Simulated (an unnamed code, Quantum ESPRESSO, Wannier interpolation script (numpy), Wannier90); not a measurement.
# InHg: spin Hall conductivity from Wannier functions

How well does InHg turn a charge current into a spin current?

Calculated with the unnamed code; PBE, plane waves, spinors with spin–orbit coupling; Wannier interpolation.

### 1. The starting structure

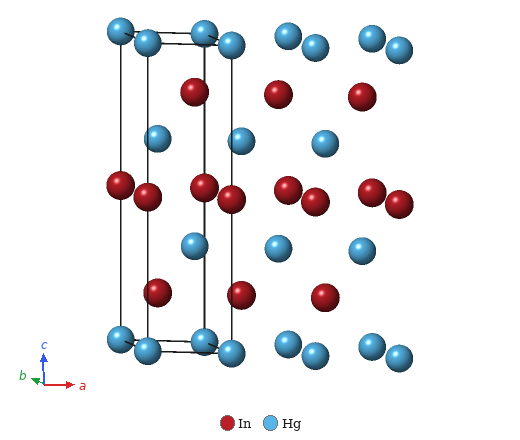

The starting structure, seen slightly off an axis (indium red, mercury blue). 3×1×1 cells are drawn. This picture shows the conventional cell, with its axes. Some periodic images of atoms are drawn too.

Coordinates:

```cif
data_structure
_symmetry_space_group_name_H-M 'R-3m:H'
_symmetry_Int_Tables_number 166
_cell_length_a 3.5920
_cell_length_b 3.5920
_cell_length_c 13.0720
_cell_angle_alpha 90.000
_cell_angle_beta 90.000
_cell_angle_gamma 120.000
_cell_volume 146.06
loop_
_atom_site_label
_atom_site_type_symbol
_atom_site_symmetry_multiplicity
_atom_site_Wyckoff_symbol
_atom_site_fract_x
_atom_site_fract_y
_atom_site_fract_z
_atom_site_occupancy
In1 In 3 b 0.66667 0.33333 0.83333 1
Hg1 Hg 3 a 0.00000 0.00000 0.00000 1
```

The cell is taken from the Crystallography Open Database. 

### 2. The state with spin–orbit coupling

Without spin–orbit coupling the spin Hall conductivity of a non-magnetic crystal vanishes, so the run uses two-component states. It also sets the energy scale for the windows of the Wannier step. A path through the zone is solved too, as a test for the model.

input.yaml reads:

```yaml
crystal:
  lattice:
    - [1.796, 1.0369210835, 4.3573333333]
    - [-1.796, 1.0369210835, 4.3573333333]
    - [0.0, -2.0738421669, 4.3573333333]
  atoms:
    - { symbol: In, position: [0.5, 0.5, 0.5] }
    - { symbol: Hg, position: [0.0, 0.0, 0.0] }
kpoints:
  mp_grid: { grid: [7, 7, 7] }
  band_path:
    path:
      - [0.0, 0.0, 0.0]
      - [0.5, 0.5, 0.5]
      - [0.7955797149, 0.2044202851, 0.5]
      - [0.5, -0.2044202851, 0.2044202851]
      - [0.5, 0.0, 0.0]
      - [0.0, 0.0, 0.0]
    npoints: 15
scf:
  occupations: { method: fermi_dirac, width: 0.05 }
  n_extra_bands: 13
  max_iter: 120
hamiltonian:
  xc: pbe
  pseudopotentials: { kind: nc_fr }
magnetization:
  noncollinear: true
  spin_orbit: true
basis:
  ecutwfc: 760.0
output:
  write_bands: true
  eigenvalues: true
checkpoint:
  write: ck
```

The run is started by

```sh
$ dft run input.yaml --threads 2 --pin off --max-ram 6144MiB --backend cpu --events-out ev --progress --plain --runs-dir out
```

Numbers of over 12 decimals in the logs are rounded to 6 here.

Log:

```text
Warning: basis.ecutwfc = 760 eV is below the records' recommended 952.398519 eV, and the density's cutoff is lower with it unless basis.ecutrho_ratio is high enough to keep the records' density cutoff: compare with a run at a higher cutoff
scf.n_extra_bands = 13 over 33 filled bands (N_el = 33.0): the run solves 46 bands
Engine: dft, aarch64-unknown-linux-gnu
Pseudopotentials: kind: nc_fr
Pseudopotential: In, nc_fr, valence charge 13, recommended cutoff 952.398519 eV (normal), In.nc_fr.paw (PseudoDojo's, or run here from an input of PseudoDojo's: the run reads no file of this project's for it)
Pseudopotential: Hg, nc_fr, valence charge 20, recommended cutoff 897.975746 eV (normal), Hg.nc_fr.paw (PseudoDojo's, or run here from an input of PseudoDojo's: the run reads no file of this project's for it)
Functional definition: PBE
  parameter kappa = 0.804
  parameter beta = 0.066725
  exchange = pbe_x(kappa = kappa, mu = beta*pi^2/3)
  correlation = pbe_c(beta = beta)
non-collinear run that drives no moment, with spin-orbit: no starting moment large enough to seed its density (crystal.atoms[].spin), no starting occupations that ask for one, no magnetisation constraint and no magnetic field, so the semilocal B_xc is pinned to zero
Crystal: 2 atoms, lattice volume = 48.688 Å³
Basis set: ecut = 760 eV, 2305 PW (Γ)
Bands: 46, of which v1, the nominal top of the filled ones, is band 33 counted from 1 (32 counted from 0)
Symmetry: 12 space group operations + 12 with time reversal
Magnetic group: BNS 166.98 (UNI 1328), of the structure as read, at distance tolerance 3.7e-5 Å
k-points: 44 of 343
Projection manifold: j_resolved (fully-relativistic pseudo-atomic orbitals)
Non-local potential: In, projectors of the file, l = 0: 2, l = 1: 4, l = 2: 4
Non-local potential: Hg, projectors of the file, l = 0: 2, l = 1: 4, l = 2: 4, l = 3: 2
Initial density: superposition of atomic densities (chi_scale 0.1, normalization cell, long waves kept (reshape's long-wave potential 0.00 eV rms))
Initial wavefunctions: pseudopotential atomic-orbital guess
Functional: x = pbe(κ = 0.804, μ = 0.219515), c = pbe(β = 0.066725)
SCF iter   1: F=—  HF=-6348.262189 eV  |F-HF|=—  |Δ(HF+E_count)|=         —  Δρ=4.15e-2  dr2=1.49e0  dr2_m=0.00e0 (ungated)  ethr=3.10e-3  |M|=0.00e0 ∫|m|=0.00e0 μB  |m|>n=0.0e0 m-floor=0.0e0 τ_xc=0.0e0  β_m=0.30  ⟨swp⟩=10.0  Hψ=5893  notcnv=0  defer=54
preconditioner: auto → none  [insulator: Δε(μ)=0.133 eV  Ē_g=15.783 eV  σ=0.050 eV  W_gap=0.57  n_scr=14 (ndim 8)  ℏωp=26.6 eV  f_vac=0.000  D(μ)=0.97/eV (n_scr^D=2)  ε∞_Penn≈3.8]
SCF iter   2: F=—  HF=-6347.824558 eV  |F-HF|=—  |Δ(HF+E_count)|=   4.38e-1  Δρ=1.25e-2  dr2=5.94e-2  dr2_m=0.00e0 (ungated)  ethr=3.10e-3  |M|=0.00e0 ∫|m|=0.00e0 μB  |m|>n=0.0e0 m-floor=0.0e0 τ_xc=0.0e0  β_m=0.33  ⟨swp⟩=3.0  Hψ=1771  notcnv=0  defer=266
preconditioner: auto → Kerker (q_TF=auto, 2.557 Å⁻¹)  [metal: Δε(μ)=0.081 eV  Ē_g=15.997 eV  σ=0.050 eV  W_gap=0.35  n_scr=14 (ndim 8)  ℏωp=26.6 eV  f_vac=0.000  D(μ)=1.29/eV (n_scr^D=8)]
spin=Noncollinear: Kerker preconditioning applied to the charge; magnetization (m_x, m_y, m_z) channels mix plain (no charge-response kernel on spin).
SCF iter   3: F=—  HF=-6347.816038 eV  |F-HF|=—  |Δ(HF+E_count)|=   8.52e-3  Δρ=8.20e-3  dr2=1.77e-2  dr2_m=0.00e0 (ungated)  ethr=1.80e-4  |M|=0.00e0 ∫|m|=0.00e0 μB  |m|>n=0.0e0 m-floor=0.0e0 τ_xc=0.0e0  β_m=0.66  ⟨swp⟩=3.0  Hψ=1856  notcnv=0  defer=264
SCF iter   4: F=—  HF=-6347.816199 eV  |F-HF|=—  |Δ(HF+E_count)|=   1.61e-4  Δρ=1.79e-3  dr2=1.45e-3  dr2_m=0.00e0 (ungated)  ethr=5.38e-5  |M|=0.00e0 ∫|m|=0.00e0 μB  |m|>n=0.0e0 m-floor=0.0e0 τ_xc=0.0e0  β_m=0.73  ⟨swp⟩=3.0  Hψ=1726  notcnv=0  defer=264
SCF iter   5: F=—  HF=-6347.816084 eV  |F-HF|=—  |Δ(HF+E_count)|=   1.15e-4  Δρ=3.72e-4  dr2=4.55e-5  dr2_m=0.00e0 (ungated)  ethr=4.40e-6  |M|=0.00e0 ∫|m|=0.00e0 μB  |m|>n=0.0e0 m-floor=0.0e0 τ_xc=0.0e0  β_m=0.82  ⟨swp⟩=2.9  Hψ=1649  notcnv=0  defer=264
SCF iter   6: F=—  HF=-6347.815928 eV  |F-HF|=—  |Δ(HF+E_count)|=   1.56e-4  Δρ=9.67e-5  dr2=2.78e-6  dr2_m=0.00e0 (ungated)  ethr=1.38e-7  |M|=0.00e0 ∫|m|=0.00e0 μB  |m|>n=0.0e0 m-floor=0.0e0 τ_xc=0.0e0  β_m=0.91  ⟨swp⟩=3.5  Hψ=1905  notcnv=0  defer=264
SCF iter   7: F=—  HF=-6347.815928 eV  |F-HF|=—  |Δ(HF+E_count)|=   8.28e-7  Δρ=1.95e-5  dr2=2.33e-7  dr2_m=0.00e0 (ungated)  ethr=8.42e-9  |M|=0.00e0 ∫|m|=0.00e0 μB  |m|>n=0.0e0 m-floor=0.0e0 τ_xc=0.0e0  β_m=0.95  ⟨swp⟩=2.6  Hψ=1701  notcnv=0  defer=264
SCF iter   8: F=-6347.815929 eV  HF=-6347.815929 eV  |F-HF|=5.70e-9  |Δ(HF+E_count)|=   7.44e-8  Δρ=8.36e-6  dr2=1.59e-8  dr2_m=0.00e0 (ungated)  ethr=3.03e-10  |M|=0.00e0 ∫|m|=0.00e0 μB  |m|>n=0.0e0 m-floor=0.0e0 τ_xc=0.0e0  ⟨swp⟩=15.6  Hψ=6033  notcnv=0
SCF 1 converged in 8 iterations: F = -6347.815929 eV  dr2 = 1.59e-8
NSCF: frozen V_eff on 76 k-points
SCF converged after 8 iterations
Magnetization: |M| = 0.0000 μB,  M = (+0.0000, +0.0000, +0.0000) μB
Absolute magnetization: 0.0000 μB (∫|m|)
  site 0: m = (+0.0000, +0.0000, +0.0000) μB, |m| = 0.0000 μB  (R = 1.24 Å)
  site 1: m = (+0.0000, +0.0000, +0.0000) μB, |m| = 0.0000 μB  (R = 1.24 Å)
Free energy (F): -6347.815929 eV
Harris-Foulkes:  -6347.815929 eV  (|F-HF|=5.70e-9)
Internal energy: -6347.805199 eV  (E = F + TS)
E sigma→0 (E₀):  -6347.810564 eV
Entropy (-TS):   -0.010730 eV (-5.365 meV/atom)
Fermi energy:    13.179223 eV
--- Per-component energies (eV) ---
  E_band       = -427.447137
  E_kinetic    = 2433.473591
  E_local      = -4788.072203  (includes V_loc(G=0)·N_el)
  E_nonlocal   = -240.505590
  E_hartree    = 1517.068475
  E_xc         = -1298.122826
  E_vxc        = -866.477673  (∫ρ·V_xc dr)
  E_ewald      = -3971.646645
  E_smearing   = -0.010730  (= −TS)
  E_closure    = -0.000000  (closes the sum)
  Σ components = -6347.815929   (vs F -6347.815929, Δ=0.00e0)
--- Band table (eV; the first three rows and the last of 44) ---
  k-point 0: bands = [... 29 lower, 6.7672, 12.0330, 12.0330, 13.7271, 13.7271, 19.0220, 19.0220, 19.8312, ... 9 higher]
  k-point 1: bands = [... 29 lower, 6.6981, 12.1308, 12.1308, 14.2364, 14.2364, 17.2393, 17.2393, 19.1296, ... 9 higher]
  k-point 2: bands = [... 29 lower, 6.7966, 11.8579, 11.8579, 14.2513, 14.2513, 16.1196, 16.1196, 18.3114, ... 9 higher]
  k-point 43: bands = [... 29 lower, 6.7184, 7.0271, 7.0271, 17.0283, 17.0283, 18.7934, 18.7934, 20.2690, ... 9 higher]
```

Wall time 41 s (2 threads of Arm Neoverse V1, shared host); peak memory 0.62 GiB; 81 s of CPU time.

In the SCF lines HF is the Harris–Foulkes energy and dr2 the Hartree energy of the density residual, in eV; the loop may stop once dr2 is under the threshold and the program's other checks hold. Hψ counts applications of the Hamiltonian.

Numbers from this step:

```yaml
fermi_energy: 13.18 eV
```

The run, held to time reversal, converged; its Fermi energy lies at 13.18 eV on this program's zero.

The cutoff lies under the one recommended for these potentials, to save time; total energies need not be converged at it.

### 3. Overlaps and projections

The dense sums are done on a tight-binding model made from this coarse mesh. The frozen window covers the Fermi energy, where the model has to be best; the outer window reaches high to give the trial orbitals states to project on.

Trial orbitals: In 5s, In 5p, Hg 6s, Hg 6p and Hg 5d (26 spinor functions). The windows are counted from the Fermi energy of the run before: outer to 29.6 eV above it, frozen to 3.0 eV.

input.yaml, the sections that differ from step 2:

```yaml
kpoints:
  mp_grid: { grid: [7, 7, 7] }
checkpoint:
  read: ck
  post_process_only: true
output:
  wannier:
    kmesh: [5, 5, 5]
    projections:
      - { species: In, l: s, shell: 5 }
      - { species: In, l: p, shell: 5 }
      - { species: Hg, l: s, shell: 6 }
      - { species: Hg, l: p, shell: 6 }
      - { species: Hg, l: d, shell: 5 }
    seedname: w
    disentanglement: { window: [3.24, 42.8], frozen_window: [3.24, 16.18] }
# crystal, scf, hamiltonian, magnetization, basis: as in step 2
```

Log:

```text
[...]
Hg: the file doesn't list 6p, so it is added from the neutral free atom
[...]
Crystal: 2 atoms, lattice volume = 48.688 Å³
Basis set: ecut = 760 eV, 2305 PW (Γ)
Bands: 46, of which v1, the nominal top of the filled ones, is band 33 counted from 1 (32 counted from 0)
[... 1 set-up line left out ...]
[...]
k-points: 44 of 343
Projection manifold: j_resolved (fully-relativistic pseudo-atomic orbitals)
[...]
Stability of the state it starts from, as read at its close in the noncollinear treatment: not read negative (Ritz values of 1 − χ₀K, real part plus size of imaginary part, from 0.99 to 1.1, by its mixing steps under the symmetry group of the SCF that read it)
[...]
NSCF: frozen V_eff on 44 k-points
SCF 1: post-processed at a frozen density
[...]
WARN: eigensolver did not converge (k=0): 4 band(s) unlocked after 20 sweeps at ethr=3.85e-12 eV (storage-precision floor; scheduled 1.00e-12 eV) (lowest unlocked band 42, counted from 0; max residual 6.01e-4 eV among the unlocked bands, 6.01e-4 eV over every band; other slots of this pass that fall short are told together in one closing line; warning suppressed until the next SCF loop or pass starts)
WARN: eigensolver did not converge in 3 slots of this pass, the one above among them; of largest residual over every band (k=0): 4 band(s) unlocked (lowest unlocked band 42, counted from 0; max residual 6.01e-4 eV among the unlocked bands, 6.01e-4 eV over every band); of lowest unlocked band (k=0): band 42
the Wannier pass solved 21 of the 125 points of its mesh, and has the states at the others by symmetry: states obtained by the crystal's operations at points that were solved too leave a residual of 7.36e-13 eV (read by the count's bands and the next), within 5.56e-6 eV
[...]
post-processed at a frozen density (a non-self-consistent diagonalisation pass)
Frozen density: held to its close (this run's Kohn–Sham map moves it by 0.994 times the closing residual that it is held to, a close tighter than 2.5e-8 e/Å³ being held as that figure; up to 4 times is held)
Magnetization: |M| = 0.0000 μB,  M = (+0.0000, +0.0000, +0.0000) μB
Absolute magnetization: 0.0000 μB (∫|m|)
  site 0: m = (+0.0000, +0.0000, +0.0000) μB, |m| = 0.0000 μB  (R = 1.24 Å)
  site 1: m = (+0.0000, +0.0000, +0.0000) μB, |m| = 0.0000 μB  (R = 1.24 Å)
Free energy (F): -6347.815929 eV
[...]
Internal energy: -6347.805199 eV  (E = F + TS)
E sigma→0 (E₀):  -6347.810564 eV
Entropy (-TS):   -0.010730 eV (-5.365 meV/atom)
Fermi energy:    13.179223 eV
[...]
--- Band table (eV; the first three rows and the last of 44) ---
  k-point 0: bands = [... 29 lower, 6.7672, 12.0330, 12.0330, 13.7271, 13.7271, 19.0220, 19.0220, 19.8312, ... 9 higher]
  k-point 1: bands = [... 29 lower, 6.6981, 12.1308, 12.1308, 14.2364, 14.2364, 17.2393, 17.2393, 19.1296, ... 9 higher]
  k-point 2: bands = [... 29 lower, 6.7966, 11.8579, 11.8579, 14.2513, 14.2513, 16.1196, 16.1196, 18.3114, ... 9 higher]
  k-point 43: bands = [... 29 lower, 6.7184, 7.0271, 7.0271, 17.0283, 17.0283, 18.7934, 18.7934, 20.2690, ... 9 higher]
```

It took 2 min on 2 threads; peak memory 1.3 GiB; 3.9 min of CPU time.

The run warns that some states missed the solver's threshold; the test on the path below shows whether that reached the model.

The run wrote the overlaps, projections and energies for the next step.

### 4. Berry-phase sums

Now the model is summed over the zone. Several meshes show the convergence; the finer ones use the symmetry of the state to skip equivalent points.

A script picks the subspace from the projections, lowers the spread by a short descent, and takes spin and orbital operators from the orthonormalised projections. Pairs of states closer than 0.02 eV are damped in the spin and orbital sums (the key broadening serves the optics alone). Meshes are rounded to multiples of the Wannier mesh, and the results are averaged over the point group, which imposes its zeros and equalities. The tops of the windows are set anew from the energies on the Wannier mesh. 

berry.in reads:

```
seed = w
model = projections
fermi_energy = 13.17922
temperature = 300
threads = 2
electrons = 15
meshes = 20 20 20  45 45 45  70 70 70
reduce_mesh = true
outer_window = 3.24 41.77
frozen_window = 3.24 16.18
subspace_iterations = 15
spread_steps = 150
start = atomic
broadening = 0.2
bands_file = bands.tsv
path = 0 0 0  0.5 0.5 0.5  0.79557971 0.20442029 0.5  0.5 -0.20442029 0.20442029  0.5 0 0  0 0 0
check_window = 1.5
```

The run is started by

```sh
$ python berry.py berry.in
```

Log:

```text
Wannier interpolation of Berry-phase quantities

 bands 84, functions 26, k-points 125 (5 5 5), neighbours 8
 states in the outer window: 54 to 64; frozen: 14 to 20
 subspace: Omega_I = 26.9108 A^2 after 15 iterations; least singular value of the projections 1.82e-01; spread descent 45 steps; share on the trial orbitals 0.9863
 total spread 42.7971 A^2
   n      centre (A)                     spread (A^2)
   1    0.0000    0.0000    6.5360     1.8160
   2    0.0000    0.0000    6.5360     1.8160
   3    0.0000    0.0000    6.5360     2.0255
   4    0.0000    0.0000    6.5360     2.0255
   5    0.0000    0.0000    6.5360     2.3873
   6    0.0000    0.0000    6.5360     2.3873
[...]
sums are averaged over 24 operations of the point group (12 with time reversal)
 Fermi level of the model for 15 electrons at 300 K: 12.9966 eV (-183 meV from the typed one)

 bands on the path within 1.5 eV of the Fermi level: miss against the run's own, r.m.s. 101.1 meV, largest 236 meV (270 levels)
 model ready after 14 s

 anomalous Hall conductivity at the Fermi level (S/cm)
   mesh            T = 0: yz          zx          xy    |  T: yz          zx          xy       seconds   points summed
   20   20   20          0.0         0.0         0.0  |         0.0         0.0         0.0       5.3      8000
   45   45   45          0.0         0.0         0.0  |         0.0         0.0         0.0       7.0     10625
   70   70   70          0.0         0.0         0.0  |         0.0         0.0         0.0      23.7     36000
 mesh 20 20 20: spin Hall z:xy x:yz y:zx     178.9     258.2     215.1; orbital     642.7    -265.5     933.9; Nernst   0.000   0.000   0.000
 mesh 45 45 45: spin Hall z:xy x:yz y:zx     157.1     242.3     202.9; orbital     623.9    -242.5     947.0; Nernst   0.000   0.000   0.000
 mesh 70 70 70: spin Hall z:xy x:yz y:zx     165.8     247.8     207.0; orbital     611.7    -288.9     935.5; Nernst   0.000   0.000   0.000
 largest part removed by the averaging on the shifted mesh 20 20 20 (noise of model and mesh): ahc 0, shc 59, ohc 101

 at the Fermi level, T = 300 K: states below 15.002, density of states 0.844 /eV a cell
[...]
plasma energies xx yy zz (eV):    9.201    9.201    9.159
[...]
spin Hall conductivity ((hbar/e) S/cm); rows current, columns field
   x        19.2        0.0        0.0
             0.0      -19.2      247.8
             0.0     -207.0        0.0
   y         0.0      -19.2     -247.8
           -19.2        0.0        0.0
           207.0        0.0        0.0
   z         0.0      165.8        0.0
          -165.8        0.0        0.0
             0.0        0.0        0.0
 orbital (atom-centred) Hall conductivity ((hbar/e) S/cm); rows current, columns field
   x        13.0        0.0        0.0
             0.0      -13.0     -288.9
             0.0     -935.5        0.0
   y         0.0      -13.0      288.9
           -13.0        0.0        0.0
           935.5        0.0        0.0
   z         0.0      611.7        0.0
          -611.7        0.0        0.0
             0.0        0.0        0.0
[...]
done after 50 s
```

Run time: 50 s. Hardware: 2 threads; peak memory 0.57 GiB.

The model misses the run's bands near the Fermi energy by more than 50 meV r.m.s. or 400 meV, so its sums are not taken as properties.

Numbers from this step:

```
least singular value of the projections            : 0.1817
miss along the path near the Fermi energy, r.m.s.  : 0.1011 eV
miss along the path near the Fermi energy, largest : 0.2362 eV
```

### 5. Summary of results

```json
{
  "Hall conductivities": "none obtained"
}
```

No Hall value is taken from this chain: the model missed its limits, as told above.

[Logs and program files are shortened in this print: banners, set-up blocks, solver, clock and traceback lines can be left out without a mark of their own.]

[Logs are printed without paths, hosts, clocks, repeated set-up lines and the standing remarks that a program may print on its own settings, such as how far it seeks lower states.]

[Hosts, paths, dates, database ids (printed as entryN), source tags and the programs' standing remarks are cut or masked in the printed files.]

[Where a cell is said to come from a database of computed structures, the database is the Materials Project.]

[Lattice constants of own cells that a recipe calls measured were typed without a cited source.]

[This study's Quantum ESPRESSO runs used version 7.5.]
